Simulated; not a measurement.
# Cu4W: what a guessed cell relaxes into, part 2 of 3

The task: take a trial cell of Cu4W to zero force and stress.

DFT PBE, scalar-relativistic, plane waves, PAW. The steps go on from the part before.

### 3 Coarse relaxation

input.yaml reads:

```yaml
crystal:
  lattice:
    - [4.06158837, 0.0, 0.0]
    - [0.0, 4.06158837, 0.0]
    - [0.0, 0.0, 4.06158837]
  atoms:
    - { symbol: Cu, position: [0.5, 0.0, 0.0] }
    - { symbol: Cu, position: [0.0, 0.5, 0.0] }
    - { symbol: Cu, position: [0.0, 0.0, 0.5] }
    - { symbol: Cu, position: [0.5, 0.5, 0.5] }
    - { symbol: W, position: [0.0, 0.0, 0.0] }
basis:
  ecutwfc: 420
kpoints:
  mp_grid: { grid: [4, 4, 4] }
hamiltonian:
  xc: pbe
scf:
  occupations: { method: gaussian, width: 0.1 }
  lower_state_search: "off"
output:
  forces: true
  stress: true
  eigenvalues: true
relax:
  adjacent_minimum: "off"
  f_tol: 0.04
  max_steps: 70
  cell: { stress_tol: 0.4 }
```

Run with:

```
$ dft run input.yaml --threads 1 --pin off --max-ram 2560MiB --backend cpu --events-out ev --progress --plain --runs-dir out
```

What it wrote:

```text
Warning: RAYON_NUM_THREADS=1 ignored (pool sized by the plan → 1); use --threads N
Engine: dft, x86_64-unknown-linux-gnu
Pseudopotentials: kind: paw
Pseudopotential: Cu, paw, valence charge 19, recommended cutoff 420 eV (normal), Cu.paw
Pseudopotential: W, paw, valence charge 14, recommended cutoff 420 eV (normal), W.paw
Functional definition: PBE
  parameter kappa = 0.804
  parameter beta = 0.06672455060314922
  exchange = pbe_x(kappa = kappa, mu = beta*pi^2/3)
  correlation = pbe_c(beta = beta)
Crystal: 5 atoms, lattice volume = 67.002 Å³
Basis set: ecut = 420 eV, 1357 PW (Γ), exchange–correlation on 60×60×60 points (8 copies of the dense FFT grid, shifted against one another)
Bands: 54, of which v1, the nominal top of the filled ones, is band 45 counted from 1 (44 counted from 0)
Symmetry: 48 space group operations
Space group: Pm-3m (ITA 221), of the structure as read, at distance tolerance 4.1e-5 Å
k-points: 10 of 64
Non-local potential: Cu, projectors of the file, l = 0: 3, l = 1: 2, l = 2: 3, l = 3: 1
Non-local potential: W, projectors of the file, l = 0: 3, l = 1: 2, l = 2: 2, l = 3: 1
PAW form: soft (Blöchl's): semilocal exchange-correlation on the pseudo side does not see the compensation charge
PAW one-centre angular grid: Cu, 590 points (default); XC on 64 Gauss nodes
PAW one-centre angular grid: W, 590 points (default); XC on 64 Gauss nodes
Initial density: superposition of atomic densities (neutral atoms: chi_scale 0, normalization atom), corrected by the library's trained network
Initial wavefunctions: pseudopotential atomic-orbital guess
Functional: x = pbe(κ = 0.804, μ = 0.2195149727645171), c = pbe(β = 0.06672455060314922)
SCF iter   1: F=—  HF=-36871.052088 eV  |F-HF|=—  |Δ(HF+E_count)|=         —  Δρ=1.23e-2  dr2=3.41e-2  ethr=1.77e-3  ⟨swp⟩=5.8  Hψ=1913  notcnv=0  defer=4
preconditioner: auto → Resta (q_TF=auto, 2.866 Å⁻¹)  ε∞=15.1  [insulator: Δε(μ)=0.419 eV  Ē_g=8.539 eV  σ=0.100 eV  W_gap=0.90  n_scr=26 (ndim 8)  ℏωp=32.1 eV  f_vac=0.000  D(μ)=0.90/eV (n_scr^D=6)  ε∞_Penn≈15.1]
SCF iter   2: F=—  HF=-36871.048506 eV  |F-HF|=—  |Δ(HF+E_count)|=   3.58e-3  Δρ=6.85e-3  dr2=1.14e-2  ethr=3.79e-5  ⟨swp⟩=2.0  Hψ=766  notcnv=0  defer=4
SCF iter   3: F=—  HF=-36871.046598 eV  |F-HF|=—  |Δ(HF+E_count)|=   1.91e-3  Δρ=1.82e-3  dr2=1.56e-3  ethr=1.26e-5  ⟨swp⟩=2.2  Hψ=690  notcnv=0  defer=4
SCF iter   4: F=—  HF=-36871.046293 eV  |F-HF|=—  |Δ(HF+E_count)|=   3.05e-4  Δρ=5.34e-4  dr2=2.59e-4  ethr=1.73e-6  ⟨swp⟩=2.0  Hψ=751  notcnv=0  defer=4
SCF iter   5: F=—  HF=-36871.046263 eV  |F-HF|=—  |Δ(HF+E_count)|=   3.05e-5  Δρ=1.94e-4  dr2=2.48e-5  ethr=2.88e-7  ⟨swp⟩=2.3  Hψ=765  notcnv=0  defer=4
SCF iter   6: F=—  HF=-36871.046259 eV  |F-HF|=—  |Δ(HF+E_count)|=   3.37e-6  Δρ=1.33e-4  dr2=1.03e-5  ethr=2.76e-8  ⟨swp⟩=2.0  Hψ=858  notcnv=0  defer=4
SCF iter   7: F=—  HF=-36871.046257 eV  |F-HF|=—  |Δ(HF+E_count)|=   2.31e-6  Δρ=2.78e-5  dr2=2.87e-7  ethr=1.14e-8  ⟨swp⟩=2.0  Hψ=737  notcnv=0  defer=4
SCF iter   8: F=-36871.046257 eV  HF=-36871.046257 eV  |F-HF|=3.78e-8  |Δ(HF+E_count)|=   3.30e-7  Δρ=8.88e-6  dr2=5.53e-8  ethr=1.11e-10  ⟨swp⟩=9.1  Hψ=2243  notcnv=0
SCF 1 converged in 8 iterations: F = -36871.046257 eV  dr2 = 5.53e-8
relax step   1: F+E_penalty+E_count = -36871.04625741 eV  Δ(F+E_penalty+E_count) = +0.000e0 eV  max|allowed force component| = 3.303e-29 eV/Å  Δτ_max = 0.0000 Å  P = +77.342 GPa  Ω = 67.002 Å³  (8 SCF iters, dr2 threshold 1.00e-7 eV, accepted)
Crystal: 5 atoms, lattice volume = 77.287 Å³
Basis set: ecut = 420 eV, 1503 PW (Γ), exchange–correlation on 60×60×60 points (8 copies of the dense FFT grid, shifted against one another)
Initial density: handed on by an earlier stage of this run
Initial wavefunctions: those handed on with the density
iter 1 solved again at ethr=2.11e-3 eV; its pass at ethr=3.10e-3 eV (dr2=1.90e0 eV) is discarded
SCF iter   1: F=—  HF=-36874.892980 eV  |F-HF|=—  |Δ(HF+E_count)|=         —  Δρ=4.94e-2  dr2=1.90e0  ethr=2.11e-3  ⟨swp⟩=1.4  Hψ=2776  notcnv=0
preconditioner: auto → Resta (q_TF=auto, 2.798 Å⁻¹)  ε∞=15.1  [insulator: Δε(μ)=0.317 eV  Ē_g=7.949 eV  σ=0.100 eV  W_gap=0.94  n_scr=26 (ndim 8)  ℏωp=29.9 eV  f_vac=0.002  D(μ)=0.91/eV (n_scr^D=0)  ε∞_Penn≈15.1]
SCF iter   2: F=—  HF=-36874.623606 eV  |F-HF|=—  |Δ(HF+E_count)|=   2.69e-1  Δρ=1.34e-2  dr2=2.74e-1  ethr=2.11e-3  ⟨swp⟩=2.8  Hψ=879  notcnv=0
SCF iter   3: F=—  HF=-36874.561733 eV  |F-HF|=—  |Δ(HF+E_count)|=   6.19e-2  Δρ=8.32e-3  dr2=7.84e-2  ethr=3.05e-4  ⟨swp⟩=2.2  Hψ=879  notcnv=0  defer=17
SCF iter   4: F=—  HF=-36874.551629 eV  |F-HF|=—  |Δ(HF+E_count)|=   1.01e-2  Δρ=2.44e-3  dr2=2.41e-3  ethr=8.71e-5  ⟨swp⟩=2.0  Hψ=773  notcnv=0  defer=17
SCF iter   5: F=—  HF=-36874.552726 eV  |F-HF|=—  |Δ(HF+E_count)|=   1.10e-3  Δρ=7.71e-4  dr2=4.36e-4  ethr=2.67e-6  ⟨swp⟩=2.0  Hψ=951  notcnv=0  defer=18
SCF iter   6: F=—  HF=-36874.552629 eV  |F-HF|=—  |Δ(HF+E_count)|=   9.66e-5  Δρ=4.15e-4  dr2=1.01e-4  ethr=4.84e-7  ⟨swp⟩=2.0  Hψ=762  notcnv=0  defer=18
SCF iter   7: F=—  HF=-36874.552613 eV  |F-HF|=—  |Δ(HF+E_count)|=   1.64e-5  Δρ=7.11e-5  dr2=3.77e-6  ethr=1.12e-7  ⟨swp⟩=2.0  Hψ=593  notcnv=0  defer=18
SCF iter   8: F=—  HF=-36874.552613 eV  |F-HF|=—  |Δ(HF+E_count)|=   3.16e-7  Δρ=3.59e-5  dr2=1.04e-6  ethr=5.56e-10  ⟨swp⟩=9.9  Hψ=2667  notcnv=0
SCF iter   9: F=-36874.552613 eV  HF=-36874.552613 eV  |F-HF|=1.83e-8  |Δ(HF+E_count)|=   1.73e-7  Δρ=4.47e-6  dr2=2.16e-8  ethr=5.56e-10  ⟨swp⟩=4.2  Hψ=1802  notcnv=0
SCF 2 converged in 9 iterations: F = -36874.552613 eV  dr2 = 2.16e-8
relax step   2: F+E_penalty+E_count = -36874.55261294 eV  Δ(F+E_penalty+E_count) = -3.506e0 eV  max|allowed force component| = 1.584e-29 eV/Å  Δτ_max = 0.0000 Å  P = +36.431 GPa  Ω = 77.287 Å³  energy of the carried Pulay correction = -6.189e-3 eV  (9 SCF iters, dr2 threshold 5.00e-7 eV, accepted)
Crystal: 5 atoms, lattice volume = 88.573 Å³
Basis set: ecut = 420 eV, 1743 PW (Γ), exchange–correlation on 60×60×60 points (8 copies of the dense FFT grid, shifted against one another)
iter 1 solved again at ethr=2.14e-3 eV; its pass at ethr=3.10e-3 eV (dr2=1.92e0 eV) is discarded
SCF iter   1: F=—  HF=-36876.484511 eV  |F-HF|=—  |Δ(HF+E_count)|=         —  Δρ=4.70e-2  dr2=1.92e0  ethr=2.14e-3  ⟨swp⟩=1.0  Hψ=2845  notcnv=0
preconditioner: auto → Resta (q_TF=auto, 2.736 Å⁻¹)  ε∞=16.3  [insulator: Δε(μ)=0.147 eV  Ē_g=7.132 eV  σ=0.100 eV  W_gap=0.70  n_scr=26 (ndim 8)  ℏωp=27.9 eV  f_vac=0.010  D(μ)=2.67/eV (n_scr^D=18)  ε∞_Penn≈16.3]
SCF iter   2: F=—  HF=-36876.233117 eV  |F-HF|=—  |Δ(HF+E_count)|=   2.51e-1  Δρ=1.21e-2  dr2=2.56e-1  ethr=2.13e-3  ⟨swp⟩=2.9  Hψ=869  notcnv=0
SCF iter   3: F=—  HF=-36876.174171 eV  |F-HF|=—  |Δ(HF+E_count)|=   5.89e-2  Δρ=7.51e-3  dr2=7.12e-2  ethr=2.85e-4  ⟨swp⟩=2.7  Hψ=923  notcnv=0  defer=5
SCF iter   4: F=—  HF=-36876.165088 eV  |F-HF|=—  |Δ(HF+E_count)|=   9.08e-3  Δρ=1.85e-3  dr2=1.61e-3  ethr=7.91e-5  ⟨swp⟩=2.1  Hψ=715  notcnv=0  defer=5
SCF iter   5: F=—  HF=-36876.166345 eV  |F-HF|=—  |Δ(HF+E_count)|=   1.26e-3  Δρ=4.09e-4  dr2=1.72e-4  ethr=1.78e-6  ⟨swp⟩=2.0  Hψ=978  notcnv=0  defer=7
SCF iter   6: F=—  HF=-36876.166283 eV  |F-HF|=—  |Δ(HF+E_count)|=   6.19e-5  Δρ=2.30e-4  dr2=3.27e-5  ethr=1.91e-7  ⟨swp⟩=2.0  Hψ=835  notcnv=0  defer=7
SCF iter   7: F=—  HF=-36876.166276 eV  |F-HF|=—  |Δ(HF+E_count)|=   6.84e-6  Δρ=5.03e-5  dr2=1.62e-6  ethr=3.64e-8  ⟨swp⟩=2.0  Hψ=828  notcnv=0  defer=7
SCF iter   8: F=-36876.166277 eV  HF=-36876.166277 eV  |F-HF|=4.77e-8  |Δ(HF+E_count)|=   1.35e-7  Δρ=1.41e-5  dr2=2.44e-7  ethr=5.56e-10  ⟨swp⟩=8.9  Hψ=2361  notcnv=0
SCF 3 converged in 8 iterations: F = -36876.166277 eV  dr2 = 2.44e-7
relax step   3: F+E_penalty+E_count = -36876.16627653 eV  Δ(F+E_penalty+E_count) = -1.614e0 eV  max|allowed force component| = 4.068e-29 eV/Å  Δτ_max = 0.0000 Å  P = +11.726 GPa  Ω = 88.573 Å³  energy of the carried Pulay correction = -1.205e-2 eV  (8 SCF iters, dr2 threshold 5.00e-7 eV, accepted)
[... 13 lines left out ...]
relax step   4: F+E_penalty+E_count = -36876.42433613 eV  Δ(F+E_penalty+E_count) = -2.581e-1 eV  max|allowed force component| = 6.995e-29 eV/Å  Δτ_max = 0.0000 Å  P = -2.058 GPa  Ω = 97.711 Å³  energy of the carried Pulay correction = -1.622e-2 eV  (8 SCF iters, dr2 threshold 5.00e-7 eV, accepted)
[... 12 lines left out ...]
relax step   5: F+E_penalty+E_count = -36876.43447009 eV  Δ(F+E_penalty+E_count) = -1.013e-2 eV  max|allowed force component| = 6.437e-29 eV/Å  Δτ_max = 0.0000 Å  P = +0.011 GPa  Ω = 96.229 Å³  energy of the carried Pulay correction = -1.557e-2 eV  (7 SCF iters, dr2 threshold 5.00e-7 eV, accepted)
[... 16 lines left out ...]
relax step   6: F+E_penalty+E_count = -36876.64616086 eV  Δ(F+E_penalty+E_count) = -2.117e-1 eV  max|allowed force component| = 4.504e-29 eV/Å  Δτ_max = 0.0000 Å  P = +4.545 GPa  Ω = 96.229 Å³  stress off target by 4.54e0 GPa  SCF on the basis re-selected at this cell (its energy is not comparable with the rows above)  (11 SCF iters)
[... 14 lines left out ...]
relax step   7: F+E_penalty+E_count = -36876.70847538 eV  Δ(F+E_penalty+E_count) = -6.231e-2 eV  max|allowed force component| = 2.455e-29 eV/Å  Δτ_max = 0.0000 Å  P = +1.841 GPa  Ω = 99.471 Å³  energy of the carried Pulay correction = -1.424e-3 eV  (8 SCF iters, dr2 threshold 5.00e-7 eV, accepted)
[... 11 lines left out ...]
relax step   8: F+E_penalty+E_count = -36876.72162642 eV  Δ(F+E_penalty+E_count) = -1.315e-2 eV  max|allowed force component| = 3.400e-29 eV/Å  Δτ_max = 0.0000 Å  P = +0.185 GPa  Ω = 101.806 Å³  energy of the carried Pulay correction = -2.770e-3 eV  (7 SCF iters, dr2 threshold 5.00e-7 eV, accepted)
iter 1 solved again at ethr=1.23e-7 eV; its pass at ethr=3.10e-3 eV (dr2=1.10e-4 eV) is discarded
SCF iter   1: F=—  HF=-36876.714748 eV  |F-HF|=—  |Δ(HF+E_count)|=         —  Δρ=9.05e-4  dr2=2.53e-5  ethr=1.23e-7  ⟨swp⟩=3.3  Hψ=3282  notcnv=0
preconditioner: auto → LDOS  [metal: Δε(μ)=0.041 eV  Ē_g=6.044 eV  σ=0.100 eV  W_gap=0.22  n_scr=26 (ndim 8)  ℏωp=26.0 eV  f_vac=0.029  D(μ)=4.20/eV (n_scr^D=32)  β→1.0]
SCF iter   2: F=—  HF=-36876.723536 eV  |F-HF|=—  |Δ(HF+E_count)|=   8.79e-3  Δρ=8.14e-5  dr2=1.09e-5  ethr=2.81e-8  ⟨swp⟩=2.0  Hψ=793  notcnv=0
SCF iter   3: F=—  HF=-36876.723550 eV  |F-HF|=—  |Δ(HF+E_count)|=   1.44e-5  Δρ=7.69e-5  dr2=3.33e-6  ethr=1.21e-8  ⟨swp⟩=2.0  Hψ=768  notcnv=0
SCF iter   4: F=—  HF=-36876.723539 eV  |F-HF|=—  |Δ(HF+E_count)|=   1.10e-5  Δρ=4.42e-5  dr2=1.23e-6  ethr=3.70e-9  ⟨swp⟩=2.1  Hψ=854  notcnv=0
SCF iter   5: F=—  HF=-36876.723540 eV  |F-HF|=—  |Δ(HF+E_count)|=   9.55e-7  Δρ=1.89e-5  dr2=2.52e-7  ethr=1.37e-9  ⟨swp⟩=2.0  Hψ=624  notcnv=0
SCF iter   6: F=—  HF=-36876.723540 eV  |F-HF|=—  |Δ(HF+E_count)|=   6.51e-8  Δρ=4.69e-6  dr2=1.77e-8  ethr=2.80e-10  ⟨swp⟩=2.0  Hψ=751  notcnv=0
SCF iter   7: F=-36876.723540 eV  HF=-36876.723540 eV  |F-HF|=2.39e-9  |Δ(HF+E_count)|=   6.06e-9  Δρ=1.56e-6  dr2=2.84e-9  ethr=3.56e-12  ⟨swp⟩=3.2  Hψ=2012  notcnv=0
SCF 9 converged in 7 iterations: F = -36876.723540 eV  dr2 = 2.84e-9
relax step   9: F+E_penalty+E_count = -36876.72354011 eV  Δ(F+E_penalty+E_count) = -1.914e-3 eV  max|allowed force component| = 7.787e-29 eV/Å  Δτ_max = 0.0000 Å  P = +0.131 GPa  Ω = 101.806 Å³  stress off target by 1.31e-1 GPa  SCF on the basis re-selected at this cell (its energy is not comparable with the rows above)  (7 SCF iters)
basis re-selected at this cell: Δ(F+E_penalty+E_count) = -1.914e-3 eV, ΔP = -0.054 GPa vs the last step (what re-selecting the basis moved, of the pressure what is left beyond the Pulay correction that the steps carried, after the strain that the cell walked since its last selection, with what the two solves' SCF thresholds leave and, on support functions, any second-order correction that the steps lacked; it is no measure of the basis error at this ecutwfc). This SCF's stress stands 1.31e-1 GPa from its target on what of the cell is left free (relax.cell.stress_tol is 4.00e-1 GPa) and its largest allowed force component is 7.79e-29 eV/Å (relax.f_tol is 4.00e-2 eV/Å): within both
SCF converged after 7 iterations
Free energy (F): -36876.723540 eV
Harris-Foulkes:  -36876.723540 eV  (|F-HF|=2.39e-9)
Internal energy: -36876.702530 eV  (E = F + TS)
E sigma→0 (E₀):  -36876.713035 eV
Entropy (-TS):   -0.021010 eV (-4.202 meV/atom)
Fermi energy:    9.564558 eV
--- Per-component energies (eV) ---
  E_band       = -2219.396517
  E_kinetic    = 1640.680477
  E_local      = -21789.170732  (includes V_loc(G=0)·N_el)
  E_nonlocal   = 1574.113035
  E_hartree    = 9495.326413
  E_xc         = -614.105426
  E_vxc        = -686.016171  (∫ρ·V_xc dr)
  E_paw        = -15223.754907  (= ΣΔE_a)
  E_vpaw       = -1949.653729  (= ΣTr[D̂ρ^β])
  E_aug_tail   = 0.001208  (compensation charges beyond the density's cutoff)
  E_ewald      = -11959.792599
  E_smearing   = -0.021010  (= −TS)
  E_closure    = 0.000000  (closes the sum)
  Σ components = -36876.723540   (vs F -36876.723540, Δ=0.00e0)
--- Forces (eV/Å), atoms counted from 1 ---
  atom   1  Cu    -0.00000000     0.00000000     0.00000000
  atom   2  Cu    -0.00000000    -0.00000000     0.00000000
  atom   3  Cu     0.00000000    -0.00000000    -0.00000000
  atom   4  Cu     0.00000000     0.00000000     0.00000000
  atom   5  W     -0.00000000     0.00000000    -0.00000000
  max |Σ_I F_I| component: 9.45e-29 eV/Å
--- Stress (GPa, compression-positive) ---
        0.130716       0.000000       0.000000
        0.000000       0.130716      -0.000000
        0.000000      -0.000000       0.130716
  P = ⅓ Tr σ = 0.1307 GPa (1.307 kbar)
--- Band table (eV; the first three rows and the last of 10) ---
  k-point 0: bands = ["-103.2297", "-103.2294", "-103.2294", "-101.7779", "-64.1128", "-60.9735", "-60.9735", "-60.9735", "-60.4067", "-60.4067", "-60.4067", "-60.4064", "-60.4064", "-60.4064", "-59.1908", "-59.1908", "-59.1908", "-28.4493", "-28.4493", "-28.4493", "2.7818", "4.6751", "4.6751", "5.2663", "5.2663", "5.2663", "5.7462", "6.6483", "6.6483", "6.8888", "6.8888", "6.8888", "7.0342", "7.0342", "7.0342", "7.3631", "7.9864", "7.9864", "8.1560", "8.1560", "8.1560", "9.1318", "9.1318", "10.5516", "10.5516", "10.5516", "11.1752", "11.1752", "11.1752", "11.6956", "16.2522", "16.2522", "16.7990", "16.7990"]
  k-point 1: bands = ["-103.2297", "-103.2295", "-103.2294", "-101.7780", "-64.1149", "-60.9736", "-60.9736", "-60.9707", "-60.4067", "-60.4067", "-60.4067", "-60.4065", "-60.4065", "-60.4064", "-59.1908", "-59.1908", "-59.1908", "-28.4602", "-28.4495", "-28.4495", "3.1762", "4.6946", "5.0825", "5.2904", "5.4575", "5.4575", "5.8839", "6.6299", "6.7155", "6.7155", "6.7672", "6.8889", "7.0147", "7.0493", "7.0493", "7.3083", "7.7308", "8.0099", "8.0563", "8.0563", "8.1539", "8.2978", "9.0555", "9.5657", "10.2055", "10.2055", "11.1609", "11.7642", "11.7642", "12.6959", "15.1554", "15.5475", "15.9694", "15.9694"]
  k-point 2: bands = ["-103.2296", "-103.2295", "-103.2294", "-101.7780", "-64.1169", "-60.9736", "-60.9736", "-60.9679", "-60.4067", "-60.4066", "-60.4066", "-60.4066", "-60.4066", "-60.4064", "-59.1908", "-59.1908", "-59.1908", "-28.4710", "-28.4497", "-28.4497", "3.6609", "4.7137", "5.3151", "5.7469", "5.7469", "5.7692", "6.1777", "6.3726", "6.4369", "6.4369", "6.8525", "6.8890", "6.9426", "6.9944", "7.0668", "7.0668", "7.2029", "7.9773", "7.9773", "8.0403", "8.1175", "8.1519", "8.9411", "8.9654", "9.9387", "9.9387", "11.1466", "12.3915", "12.4977", "12.4977", "14.5629", "14.8743", "14.8743", "15.1674"]
  k-point 9: bands = ["-103.2295", "-103.2295", "-103.2295", "-101.7780", "-64.1251", "-60.9719", "-60.9719", "-60.9599", "-60.4076", "-60.4076", "-60.4076", "-60.4056", "-60.4056", "-60.4056", "-59.1908", "-59.1908", "-59.1908", "-28.4719", "-28.4719", "-28.4719", "5.9157", "5.9157", "5.9157", "6.4210", "6.4354", "6.4354", "6.4354", "6.5418", "6.5418", "6.5418", "7.0864", "7.1630", "7.1630", "7.2133", "7.2133", "7.2133", "7.5821", "7.5821", "7.5821", "7.8420", "7.8420", "7.8420", "8.1479", "8.1479", "8.6907", "8.6907", "9.6326", "9.6326", "9.6326", "10.3440", "12.8201", "12.8201", "12.8201", "21.5264"]
--- Relaxed structure (7 steps of the walk, 7 accepted, 2 SCFs on fresh bases) ---
  F+E_penalty+E_count = -36876.72354011 eV   max|allowed force component| = 7.787e-29 eV/Å   (the final SCF, on the basis selected at the relaxed cell)
  cell:  # Å, volume = 101.8060 Å³
    - [4.669364095822857, 8.086899589400986e-33, 1.5407439555097887e-33]
    - [8.728876237530064e-33, 4.669364095822857, -3.2098832406453924e-35]
    - [5.135813185032629e-34, -3.2098832406453924e-35, 4.669364095822857]
  atoms:
    - { symbol: Cu, position: [0.5, 5.1863598324941995e-37, -4.445451282706714e-37] }
    - { symbol: Cu, position: [-2.9636341881520074e-36, 0.5, -4.445451282491135e-37] }
    - { symbol: Cu, position: [-3.951512251024442e-36, 2.4696951480626556e-38, 0.5] }
    - { symbol: Cu, position: [0.5, 0.5, 0.5] }
    - { symbol: W, position: [1.728786610396028e-36, 6.4212074090059164e-37, -1.9757561253359845e-37] }
```

Wall time 18 s (1 thread of Intel Xeon 6975P-C (Granite Rapids), shared host); peak memory 0.42 GiB.

The steps of the relaxation:

```
step  energy from step 1 (eV/cell)  largest force component (eV/Å)  pressure (GPa)  volume (Å³)
   1                        0.0000                          0.0000           77.34        67.00
   2                       -3.5064                          0.0000           36.43        77.29
   3                       -5.1200                          0.0000           11.73        88.57
   4                       -5.3781                          0.0000           -2.06        97.71
   5                       -5.3882                          0.0000            0.01        96.23
   6                       -5.5999                          0.0000            4.54        96.23
   7                       -5.6622                          0.0000            1.84        99.47
   8                       -5.6754                          0.0000            0.19       101.81
   9                       -5.6773                          0.0000            0.13       101.81
```

Step 1 is the start. Steps 6, 9 each repeat the geometry before them on a plane-wave basis chosen anew, so the energy can jump there without any move.

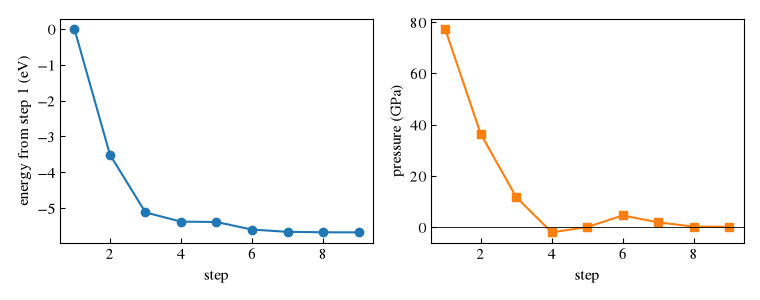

Energy and pressure along the relaxation.

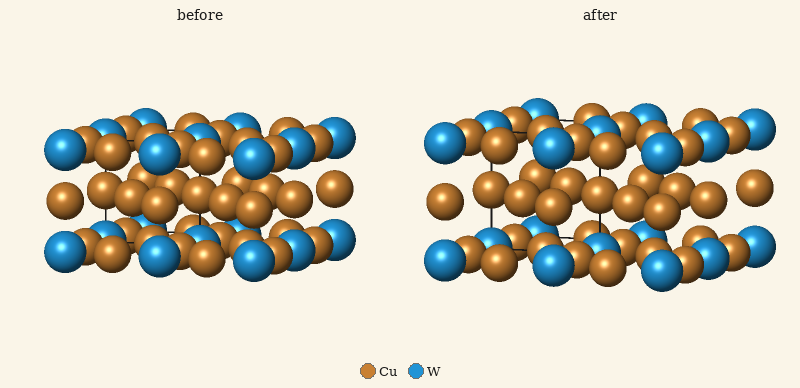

The structure before (left) and after (right) the relaxation, drawn at the same scale.

|  | before | after | change |
| --- | --- | --- | --- |
| a (Å) | 4.062 | 4.669 | +15.0 % |
| b (Å) | 4.062 | 4.669 | +15.0 % |
| c (Å) | 4.062 | 4.669 | +15.0 % |
| volume (Å³/atom) | 13.40 | 20.36 | +51.9 % |
| shortest distance (Å) | 2.031 | 2.335 | +15.0 % |
| space group (0.01 Å) | Pm-3m | Pm-3m | same |

The run keeps the 48 symmetry operations of the start, so it could not have lowered the symmetry.

(Continued in part 3 of 3.)
